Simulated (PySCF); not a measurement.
# BH2O (SMILES [BH]O): UB3LYP/STO-6G

Aim: the vertical doublet–quartet gap of BH2O at UB3LYP/STO-6G, from 2 runs. The job is set up through a Python script.

Program for the calculation: PySCF 2.14.0.

21 further runs of the same task are left out: 8 that didn't finish, 13 set aside as unsound or not needed.

## (1) Starting point

The species is BH2O (4 atoms), meant as a doublet with charge 0. SMILES: `[BH]O`. Geometry: relaxed at PBE0-D4/def2-TZVP.

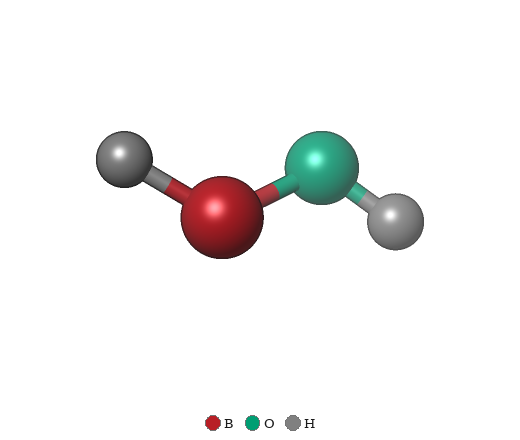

The structure, seen from a chosen angle (boron red, oxygen teal, hydrogen grey).

## (2) A single-point energy at UB3LYP/STO-6G

The input, input.xyz:

```xyz
4
BH2O
B     -0.006100    -0.485500     0.388300
O      0.119700     0.544500    -0.448600
H     -1.064200    -1.032400     0.540300
H      1.006100     0.913200    -0.500300
```

The input, run.py:

```python
from pyscf import gto, dft

mol = gto.M(
    atom='input.xyz',
    max_memory=1860,
    charge=0,
    basis='sto-6g',
    spin=1,
    verbose=4,
)

ks = dft.UKS(mol, xc='b3lyp')
ks.conv_tol = 1e-10
ks.grids.level = 5
ks.kernel()
if not ks.converged:
    ks = ks.newton().run(ks.mo_coeff, ks.mo_occ)

e_tot = ks.e_tot
print('Final energy', e_tot)
```

Run with:

```bash
$ OMP_NUM_THREADS=1 python run.py
```

What it wrote:

```text
PySCF version 2.14.0

[INPUT] num. atoms = 4
[INPUT] num. electrons = 15
[INPUT] charge = 0
[INPUT] spin (= nelec alpha-beta = 2S) = 1
[INPUT] symmetry False subgroup None
[INPUT] Mole.unit = angstrom
[INPUT] Symbol           X                Y                Z      unit          X                Y                Z       unit  Magmom
[INPUT]  1 B     -0.006100000000  -0.485500000000   0.388300000000 AA   -0.011527329360  -0.917462033476   0.733780654169 Bohr   0.0
[INPUT]  2 O      0.119700000000   0.544500000000  -0.448600000000 AA    0.226200217110   1.028955874826  -0.847731139480 Bohr   0.0
[INPUT]  3 H     -1.064200000000  -1.032400000000   0.540300000000 AA   -2.011046541762  -1.950953251001   1.021019025103 Bohr   0.0
[INPUT]  4 H      1.006100000000   0.913200000000  -0.500300000000 AA    1.901253453925   1.725697896953  -0.945429980120 Bohr   0.0

nuclear repulsion = 25.9416964433076
number of shells = 8
number of NR pGTOs = 72
number of NR cGTOs = 12
basis = sto-6g
ecp = {}

******** <class 'pyscf.dft.uks.UKS'> ********
method = UKS
initial guess = minao
damping factor = 0
level_shift factor = 0
DIIS = <class 'pyscf.scf.diis.CDIIS'>
diis_start_cycle = 1
diis_space = 8
diis_damp = 0
SCF conv_tol = 1e-10
SCF conv_tol_grad = None
SCF max_cycles = 50
direct_scf = True
direct_scf_tol = 1e-13
number electrons alpha = 8  beta = 7
XC library pyscf.dft.libxc version 7.0.0
    S. Lehtola, C. Steigemann, M. J.T. Oliveira, and M. A.L. Marques.,  SoftwareX 7, 1–5 (2018)
XC functionals = b3lyp
    P. J. Stephens, F. J. Devlin, C. F. Chabalowski, and M. J. Frisch.,  J. Phys. Chem. 98, 11623 (1994)
radial grids:
    Treutler-Ahlrichs [JCP 102, 346 (1995); DOI:10.1063/1.469408] (M4) radial grids

becke partition: Becke, JCP 88, 2547 (1988); DOI:10.1063/1.454033
pruning grids: <function nwchem_prune>
grids dens level: 5
symmetrized grids: False
atomic radii adjust function: <function treutler_atomic_radii_adjust>
small_rho_cutoff = 0
Set gradient conv threshold to 1e-05
tot grids = 133216
init E= -100.958862767513
[... the frontier-level lines of each cycle are left out ...]


cycle= 1 E= -100.75292648445  delta_E= 0.206  |g|= 0.307  |ddm|= 1.72
cycle= 2 E= -100.626428821065  delta_E= 0.126  |g|= 0.597  |ddm|= 0.945
cycle= 3 E= -100.817945896976  delta_E= -0.192  |g|= 0.0199  |ddm|=  0.6
cycle= 4 E= -100.818361185237  delta_E= -0.000415  |g|= 0.00557  |ddm|= 0.0469
cycle= 5 E= -100.818396205864  delta_E= -3.5e-05  |g|= 0.00122  |ddm|= 0.0119
cycle= 6 E= -100.818399502184  delta_E= -3.3e-06  |g|= 0.000375  |ddm|= 0.00436
cycle= 7 E= -100.818399834864  delta_E= -3.33e-07  |g|= 9.35e-05  |ddm|= 0.00151
cycle= 8 E= -100.818399848987  delta_E= -1.41e-08  |g|= 1.21e-05  |ddm|= 0.000279
cycle= 9 E= -100.81839984937  delta_E= -3.83e-10  |g|= 2.67e-06  |ddm|= 4.96e-05
cycle= 10 E= -100.818399849382  delta_E= -1.22e-11  |g|= 3.35e-07  |ddm|= 9.07e-06
Extra cycle  E= -100.818399849382  delta_E= -7.11e-14  |g|= 3.49e-07  |ddm|= 9.75e-07
converged SCF energy = -100.818399849382  <S^2> = 0.75175687  2S+1 = 2.0017561
Final energy -100.81839984938226
```

Run time: 3.6 s. Hardware: 1 thread of Arm Neoverse V1, shared host; peak memory 0.17 GiB.

## (3) The quartet, same level

The input, calc.py:

```python
from pyscf import gto, dft

mol = gto.Mole()
mol.atom = [
    ('B', (-0.006100, -0.485500, 0.388300)),
    ('O', (0.119700, 0.544500, -0.448600)),
    ('H', (-1.064200, -1.032400, 0.540300)),
    ('H', (1.006100, 0.913200, -0.500300)),
]
mol.charge = 0
mol.spin = 3
mol.max_memory = 1860
mol.verbose = 3
mol.basis = 'sto-6g'
mol.build()

calc0 = dft.UKS(mol, xc='b3lyp')
calc0.grids.level = 5
calc0.conv_tol = 1e-10
calc0.kernel()
if not calc0.converged:
    calc0 = calc0.newton().run(calc0.mo_coeff, calc0.mo_occ)

e_tot = calc0.e_tot
print('Final energy', e_tot)
```

Run with:

```bash
$ OMP_NUM_THREADS=1 python calc.py
```

What it wrote:

```text
WARN: HOMO 0.0327608192137481 >= LUMO -0.406217367593373

WARN: HOMO 0.117493535347217 >= LUMO -0.0551779162138122

WARN: HOMO 0.0475039327479078 >= LUMO -0.183706068456014

WARN: HOMO 0.0340184085875646 >= LUMO -0.209066738304341

WARN: HOMO 0.0410604005295153 >= LUMO -0.219602096510236

WARN: HOMO 0.0390931226272578 >= LUMO -0.222676213943928

WARN: HOMO 0.0388920487288754 >= LUMO -0.221793569043432

WARN: HOMO 0.0382099270482024 >= LUMO -0.2201511337554

WARN: HOMO 0.0374866623434772 >= LUMO -0.216083048927221

WARN: HOMO 0.0390281934889467 >= LUMO -0.220594471135889

WARN: HOMO 0.0411552705073047 >= LUMO -0.225334691521498

WARN: HOMO 0.0399359105106556 >= LUMO -0.223601091228344

WARN: HOMO 0.0397511861168957 >= LUMO -0.223123828974084

WARN: HOMO 0.0401854695947209 >= LUMO -0.223634077295019

WARN: HOMO 0.0400285697519136 >= LUMO -0.223095851052185

WARN: HOMO 0.0404482242845847 >= LUMO -0.223793608593288

WARN: HOMO 0.0404011298377612 >= LUMO -0.224083475078961

WARN: HOMO 0.0404704421062765 >= LUMO -0.224737216147429

WARN: HOMO 0.0399729385592483 >= LUMO -0.224210001473556

WARN: HOMO 0.0397919719819227 >= LUMO -0.224021467964021

WARN: HOMO 0.0394299582100576 >= LUMO -0.223575987404299

WARN: HOMO 0.0393250084284573 >= LUMO -0.223454491155833

WARN: HOMO 0.0393311504924378 >= LUMO -0.223453958507435

WARN: HOMO 0.0393428919765831 >= LUMO -0.223469563940863

WARN: HOMO 0.0393455903126892 >= LUMO -0.223472239916215

WARN: HOMO 0.0393452974503461 >= LUMO -0.22347217074436

WARN: HOMO 0.0393455579645821 >= LUMO -0.223472489358786

WARN: HOMO 0.0393454423943694 >= LUMO -0.223471743965645

converged SCF energy = -100.507989113276  <S^2> = 3.7529931  2S+1 = 4.0014963
Final energy -100.50798911327554
```

Wall time 7.2 s (1 thread of Arm Neoverse V1, shared host); peak memory 0.18 GiB.

## (4) Summary of results

At UB3LYP/STO-6G:

| quantity | value |
| --- | --- |
| doublet: total energy | -100.81840 Eh |
| doublet: dipole moment | 1.89 D |
| doublet: HOMO energy (highest over α and β) | -2.25 eV |
| doublet: LUMO energy (lowest over α and β) | 2.83 eV |
| doublet: ⟨S²⟩ | 0.752 |
| quartet: total energy | -100.50799 Eh |
| quartet: dipole moment | 4.79 D |
| quartet: ⟨S²⟩ | 3.753 |
| vertical energy of the quartet above the doublet | 8.447 eV |

At this shape the quartet lies 8.45 eV (195 kcal/mol) above the doublet. In a minimal basis such a difference can be off by several eV, whatever the method. Mulliken charges (doublet) run from -0.31 on O2 to +0.25 on H4; they depend strongly on the basis.
